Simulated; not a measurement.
Geometry relaxation, with input and output: Al₉Ru₆N (part 1 of 3)

The run: geometry relaxation of Al₉Ru₆N (slab, 16 atoms in the cell). Method and program: DFT PBE, scalar-relativistic, plane waves, PAW, no spin polarisation.

The structure derives from a Materials Project entry. The input holds or restrains some coordinates. Forces given for the steps count only the free coordinates. It belongs to a series of runs on one base structure; here: N put at a hollow Al-Ru site. Figures and captions count atoms from 1; the log counts them from 0 in places.

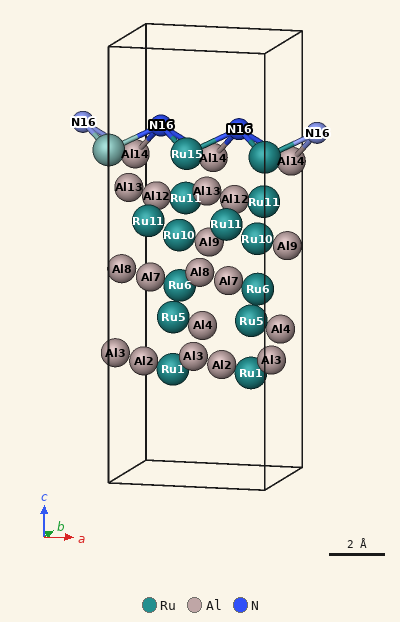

Fig. 1: The input geometry (ball-and-stick view of the 2 × 1 repeat of the cell, with the vacuum cut short, seen slightly off an axis; neighbours outside the cell are drawn fainter; atoms are numbered from 1 in the order of the input). An atom can appear more than once, as a periodic image.

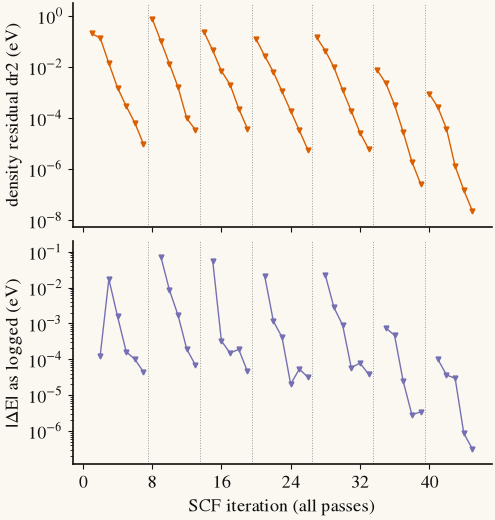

Fig. 2: Convergence of the self-consistent field: density residual dr2 and size of the energy change against the SCF iteration. The dotted lines part the SCF passes of the relaxation: geometry steps, rejected trials and re-solves on a re-selected basis. The 7 passes take 6 to 7 iterations each, 45 in all.

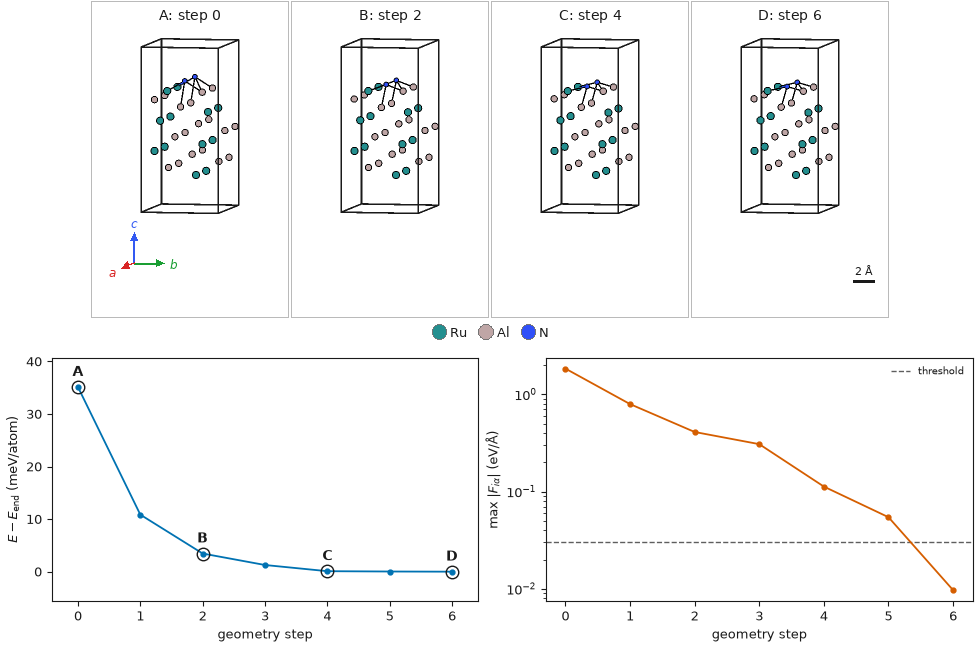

Fig. 3: Frames of the restrained relaxation (ball-and-stick view of the 2 × 1 repeat of the cell, with the vacuum cut short (origin shifted), seen slightly off an axis) above the curves, on which the letters mark them (the first geometry is step 0 here and step 1 in the log).

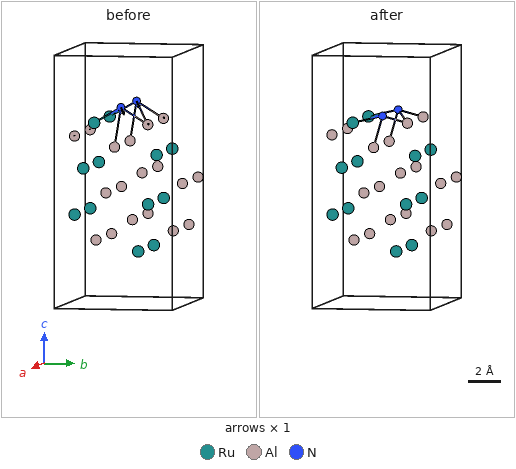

Fig. 4: Before (left) and after (right) the restrained relaxation, at one scale (ball-and-stick view of the 2 × 1 repeat of the cell, with the vacuum cut short (origin shifted), seen slightly off an axis). The black arrows give the displacements, at true length. The atom that moves furthest is N16 (0.59 Å). Largest moves by element: N 0.59 Å, Al 0.15 Å, Ru 0.07 Å. The cell stays as it was. Among the contacts that change: Al12–N16 2.590 → 2.128 Å, Al14–N16 2.361 → 2.018 Å, Ru15–N16 2.172 → 2.153 Å. Among the angles that change: Al14–N16–Ru15 125.3° → 153.5°, N16–Al14–N16 82.1° → 100.4°, Al14–N16–Al14 82.1° → 100.4°. Over 6 geometry steps the energy falls by 35.1 meV per atom. The largest force component goes from 1.8 to 0.0097 eV/Å. (Atoms are counted from 1 in the order of the input.)

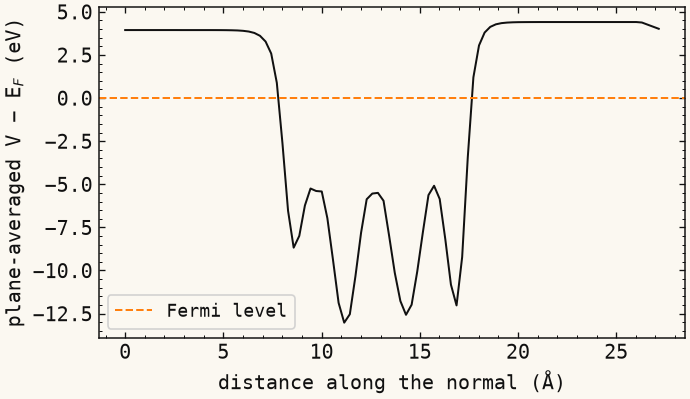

Fig. 5: Plane average of the electrostatic potential energy of an electron across the cell, from the Fermi level. The vacuum level lies 4.41 eV above the Fermi level on the upper side and 3.94 eV on the lower.

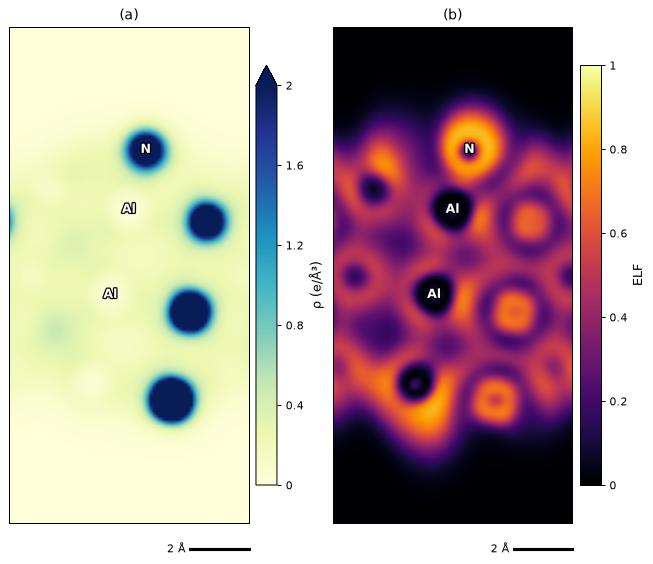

Fig. 6: (a) valence pseudo-density; (b) ELF on the (11̄0) plane of the calculation cell, a cut from vacuum to vacuum. The section cuts through Al and N sites. Al–N (2.13 Å): the density is about 0.44 e/Å³ at the midpoint; the ELF is about 0.60 at the midpoint. The density dies away to nearly zero in the vacuum. In a PAW calculation such maps are meaningful between the atoms, not at the nuclei.

The input and output of the run follow.

## The input
```yaml
crystal:
  lattice:
    - [3.1015629164, 0.0, 0.0]
    - [-1.5507814582, 7.3453579744, 0.0]
    - [0.0, 0.0, 27.4523326558]
  atoms:
    - { symbol: Ru, position: [0.4210253744, 0.8420507488, 0.3096276045] }
    - { symbol: Al, position: [0.2298244163, 0.4596488325, 0.3317276279] }
    - { symbol: Al, position: [0.0445733492, 0.0891466984, 0.3531399311] }
    - { symbol: Al, position: [0.8593222821, 0.7186445642, 0.3745522343] }
    - { symbol: Ru, position: [0.668121324, 0.336242648, 0.3966522576] }
    - { symbol: Ru, position: [0.4655987236, 0.9311974472, 0.4200608965] }
    - { symbol: Al, position: [0.2743977654, 0.5487955309, 0.4421609197] }
    - { symbol: Al, position: [0.0861469816, 0.1719748991, 0.463934981] }
    - { symbol: Al, position: [0.9036796519, 0.8068425567, 0.4844614334] }
    - { symbol: Ru, position: [0.7077238586, 0.4148400664, 0.5048238177] }
    - { symbol: Ru, position: [0.5048824873, 0.0089690338, 0.5355060167] }
    - { symbol: Al, position: [0.3139036712, 0.6271150248, 0.5492553466] }
    - { symbol: Al, position: [0.1328645266, 0.2651219109, 0.5707095478] }
    - { symbol: Al, position: [0.9294978828, 0.8579444961, 0.5967513513] }
    - { symbol: Ru, position: [0.7567454205, 0.5130393047, 0.6116918281] }
    - { symbol: "N", position: [0.3431216516, 0.6854919004, 0.6422903207] }
basis:
  ecutwfc: 420
kpoints:
  mp_grid: { grid: [10, 4, 1] }
hamiltonian:
  xc: pbe
scf:
  occupations: { method: gaussian, width: 0.1 }
output:
  forces: true
  eigenvalues: true
  write_density: true
  write_potential: true
  elf: true
  volumetric_format: npy
relax:
  adjacent_minimum: "off"
  f_tol: 0.03
  max_steps: 70
  constraints: [{ sites: [0, 1, 2, 3, 4, 5, 6] }]
efield:
  axis: 3
  dipole_correction: true
  ramp_width: 0.04
```

Launched with:
```bash
dft run input.yaml --threads 2 --pin off --max-ram 5120MiB --backend cpu --events-out ev --progress --plain --runs-dir out
```

## What the program printed
```
Engine: dft, x86_64-unknown-linux-gnu
Pseudopotentials: kind: paw
Pseudopotential: Ru, paw, valence charge 16, recommended cutoff 420 eV (normal), Ru.paw
Pseudopotential: Al, paw, valence charge 3, recommended cutoff 420 eV (normal), Al.paw
Pseudopotential: N, paw, valence charge 5, recommended cutoff 420 eV (normal), N.paw
Functional definition: PBE
  parameter kappa = 0.804
  parameter beta = 0.06672455060314922
  exchange = pbe_x(kappa = kappa, mu = beta*pi^2/3)
  correlation = pbe_c(beta = beta)
Crystal: 16 atoms, lattice volume = 625.422 Å³
Basis set: ecut = 420 eV, 12219 PW (Γ), exchange–correlation on 48×108×384 points (8 copies of the dense FFT grid, shifted against one another)
Bands: 80, of which v1, the nominal top of the filled ones, is band 64 counted from 1 (63 counted from 0)
Symmetry: 1 space group operations
Space group: P1 (ITA 1), of the structure as read, at distance tolerance 8.6e-5 Å
k-points: 22 of 40 (time reversal used)
Non-local potential: Ru, projectors of the file, l = 0: 3, l = 1: 2, l = 2: 2, l = 3: 1
Non-local potential: Al, projectors of the file, l = 0: 2, l = 1: 2, l = 2: 1
Non-local potential: N, projectors of the file, l = 0: 2, l = 1: 2, l = 2: 1
PAW form: soft (Blöchl's): semilocal exchange-correlation on the pseudo side does not see the compensation charge
PAW one-centre angular grid: Ru, 590 points (default); XC on 64 Gauss nodes
PAW one-centre angular grid: Al, 110 points (default); XC on 64 Gauss nodes
PAW one-centre angular grid: N, 110 points (default); XC on 64 Gauss nodes
Initial density: superposition of atomic densities (neutral atoms: chi_scale 0, normalization atom), corrected by the library's trained network
Initial wavefunctions: pseudopotential atomic-orbital guess
Functional: x = pbe(κ = 0.804, μ = 0.2195149727645171), c = pbe(β = 0.06672455060314922)
SCF iter   1: F=—  HF=-40496.155803 eV  |F-HF|=—  |Δ(HF+E_count)|=         —  Δρ=5.10e-3  dr2=2.03e-1  ethr=1.77e-3  p=-0.151 e·Å  D=-4.38e-2 V/Å  ΔV_dip=1.20 eV  dr2_dipole=3.39e-2  V_vac-E_F(+/−)=5.30/4.09 eV  ⟨swp⟩=9.1  Hψ=8923  notcnv=0  defer=13
efield: sawtooth ramp at fractional position 0.9560 (placed from the atoms, in the widest stretch of the axis that holds none; the zero of the levels goes with the place), width 0.0400; the density the first Hamiltonian is built on has a dipole p = -0.151 e·Å; the dipole correction subtracts the counter field D = -4.38e-2 V/Å, which shifts the + side's vacuum level by +1.20 eV against the − side's; the planar-averaged density in the ramp window peaks in size at 4.9e-6 e/Å³
preconditioner: auto → LDOS  [metal: Δε(μ)=0.021 eV  Ē_g=5.677 eV  σ=0.100 eV  W_gap=0.12  n_scr=86 (ndim 8)  ℏωp=13.3 eV  f_vac=0.578  D(μ)=7.74/eV (n_scr^D=34)  β→1.0]
SCF iter   2: F=—  HF=-40496.155930 eV  |F-HF|=—  |Δ(HF+E_count)|=   1.27e-4  Δρ=3.60e-3  dr2=1.36e-1  ethr=1.59e-4  p=-0.182 e·Å  D=-5.26e-2 V/Å  ΔV_dip=1.44 eV  dr2_dipole=7.60e-3  V_vac-E_F(+/−)=5.38/3.94 eV  ⟨swp⟩=2.0  Hψ=3494  notcnv=0  defer=158
SCF iter   3: F=—  HF=-40496.138730 eV  |F-HF|=—  |Δ(HF+E_count)|=   1.72e-2  Δρ=1.04e-3  dr2=1.39e-2  ethr=1.06e-4  p=-0.174 e·Å  D=-5.02e-2 V/Å  ΔV_dip=1.38 eV  dr2_dipole=4.97e-4  V_vac-E_F(+/−)=5.34/3.96 eV  ⟨swp⟩=3.3  Hψ=3652  notcnv=0  defer=158
SCF iter   4: F=—  HF=-40496.137160 eV  |F-HF|=—  |Δ(HF+E_count)|=   1.57e-3  Δρ=3.63e-4  dr2=1.53e-3  ethr=1.09e-5  p=-0.175 e·Å  D=-5.06e-2 V/Å  ΔV_dip=1.39 eV  dr2_dipole=1.73e-4  V_vac-E_F(+/−)=5.34/3.95 eV  ⟨swp⟩=2.3  Hψ=2531  notcnv=0  defer=149
SCF iter   5: F=—  HF=-40496.137323 eV  |F-HF|=—  |Δ(HF+E_count)|=   1.63e-4  Δρ=1.68e-4  dr2=2.92e-4  ethr=1.20e-6  p=-0.176 e·Å  D=-5.10e-2 V/Å  ΔV_dip=1.40 eV  dr2_dipole=2.05e-5  V_vac-E_F(+/−)=5.34/3.94 eV  ⟨swp⟩=2.4  Hψ=2422  notcnv=0  defer=121
SCF iter   6: F=—  HF=-40496.137423 eV  |F-HF|=—  |Δ(HF+E_count)|=   1.00e-4  Δρ=8.48e-5  dr2=6.48e-5  ethr=2.28e-7  p=-0.177 e·Å  D=-5.11e-2 V/Å  ΔV_dip=1.40 eV  dr2_dipole=7.53e-6  V_vac-E_F(+/−)=5.34/3.94 eV  ⟨swp⟩=2.1  Hψ=2308  notcnv=0  defer=118
SCF iter   7: F=-40496.137466 eV  HF=-40496.137468 eV  |F-HF|=1.89e-6  |Δ(HF+E_count)|=   4.45e-5  Δρ=2.63e-5  dr2=9.54e-6  ethr=1.76e-8  p=-0.177 e·Å  D=-5.11e-2 V/Å  ΔV_dip=1.40 eV  dr2_dipole=1.99e-6  V_vac-E_F(+/−)=5.35/3.94 eV  ⟨swp⟩=28.0  Hψ=19921  notcnv=0
SCF 1 converged in 7 iterations: F = -40496.137466 eV  dr2 = 9.54e-6
  Residual-converged pass: ⟨swp⟩=1.0  Hψ=1848  notcnv=0  max |occ|·‖R‖ = 7.1e-9 eV (tolerance 1.0e-8 eV)  dr2=9.54e-6  dr2_onsite=1.38e-7  max |Δocc| = 1.1e-10
  greatest PAW one-centre occupation: 0.999 electrons in one spin orbital (limit 2), on the Ru atom at site 0 (counted from 0), in its partial waves of l = 0
relax step   1: F+E_penalty+E_count = -40496.13746572 eV  Δ(F+E_penalty+E_count) = +0.000e0 eV  max|allowed force component| = 1.842e0 eV/Å  Δτ_max = 0.0000 Å  (7 SCF iters, dr2 threshold 2.25e-5 eV, accepted)
Initial density: handed on by an earlier stage of this run
Initial wavefunctions: those handed on with the density
iter 1 solved again at ethr=7.14e-4 eV; its pass at ethr=3.10e-3 eV (dr2=9.14e-1 eV) is discarded
SCF iter   1: F=—  HF=-40496.609308 eV  |F-HF|=—  |Δ(HF+E_count)|=         —  Δρ=7.93e-3  dr2=7.78e-1  ethr=7.14e-4  p=-0.177 e·Å  D=-5.11e-2 V/Å  ΔV_dip=1.40 eV  dr2_dipole=2.11e-1  V_vac-E_F(+/−)=5.32/3.91 eV  ⟨swp⟩=1.5  Hψ=5864  notcnv=0  defer=150
efield: sawtooth ramp at fractional position 0.9560 (handed on by an earlier solve), width 0.0400; the density the first Hamiltonian is built on has a dipole p = -0.177 e·Å; the dipole correction subtracts the counter field D = -5.11e-2 V/Å, which shifts the + side's vacuum level by +1.40 eV against the − side's; the planar-averaged density in the ramp window peaks in size at 3.3e-7 e/Å³
preconditioner: auto → LDOS  [metal: Δε(μ)=0.012 eV  Ē_g=5.722 eV  σ=0.100 eV  W_gap=0.07  n_scr=86 (ndim 8)  ℏωp=13.3 eV  f_vac=0.579  D(μ)=7.51/eV (n_scr^D=34)  β→1.0]
SCF iter   2: F=—  HF=-40496.536170 eV  |F-HF|=—  |Δ(HF+E_count)|=   7.31e-2  Δρ=4.28e-3  dr2=1.03e-1  ethr=6.07e-4  p=-0.118 e·Å  D=-3.41e-2 V/Å  ΔV_dip=0.94 eV  dr2_dipole=1.48e-4  V_vac-E_F(+/−)=4.88/3.94 eV  ⟨swp⟩=2.3  Hψ=2828  notcnv=0  defer=150
SCF iter   3: F=—  HF=-40496.527720 eV  |F-HF|=—  |Δ(HF+E_count)|=   8.45e-3  Δρ=1.11e-3  dr2=1.31e-2  ethr=8.04e-5  p=-0.127 e·Å  D=-3.69e-2 V/Å  ΔV_dip=1.01 eV  dr2_dipole=3.97e-4  V_vac-E_F(+/−)=4.96/3.95 eV  ⟨swp⟩=2.5  Hψ=2850  notcnv=0  defer=150
SCF iter   4: F=—  HF=-40496.526059 eV  |F-HF|=—  |Δ(HF+E_count)|=   1.66e-3  Δρ=3.51e-4  dr2=1.58e-3  ethr=1.02e-5  p=-0.125 e·Å  D=-3.62e-2 V/Å  ΔV_dip=0.99 eV  dr2_dipole=1.24e-6  V_vac-E_F(+/−)=4.94/3.95 eV  ⟨swp⟩=3.1  Hψ=3333  notcnv=0  defer=150
SCF iter   5: F=—  HF=-40496.525868 eV  |F-HF|=—  |Δ(HF+E_count)|=   1.91e-4  Δρ=1.22e-4  dr2=9.70e-5  ethr=1.23e-6  p=-0.124 e·Å  D=-3.58e-2 V/Å  ΔV_dip=0.98 eV  dr2_dipole=2.34e-7  V_vac-E_F(+/−)=4.93/3.95 eV  ⟨swp⟩=2.3  Hψ=2517  notcnv=0  defer=150
SCF iter   6: F=-40496.525946 eV  HF=-40496.525937 eV  |F-HF|=9.23e-6  |Δ(HF+E_count)|=   6.88e-5  Δρ=6.80e-5  dr2=3.43e-5  ethr=7.58e-8  p=-0.123 e·Å  D=-3.56e-2 V/Å  ΔV_dip=0.98 eV  dr2_dipole=2.79e-7  V_vac-E_F(+/−)=4.93/3.95 eV  ⟨swp⟩=27.8  Hψ=22138  notcnv=0
SCF 2 converged in 6 iterations: F = -40496.525946 eV  dr2 = 3.43e-5
relax step   2: F+E_penalty+E_count = -40496.52594609 eV  Δ(F+E_penalty+E_count) = -3.885e-1 eV  max|allowed force component| = 7.945e-1 eV/Å  Δτ_max = 0.1836 Å  (6 SCF iters, dr2 threshold 1.00e-4 eV, accepted)
iter 1 solved again at ethr=1.50e-4 eV; its pass at ethr=3.10e-3 eV (dr2=1.92e-1 eV) is discarded
```

Timing: the PBE relaxation behind this (16 atoms in its input) took 7.5 min on 2 threads of AMD EPYC 7R43 (Zen 3), with a peak memory of 1.4 GiB. The host was shared, and the program was a development build.
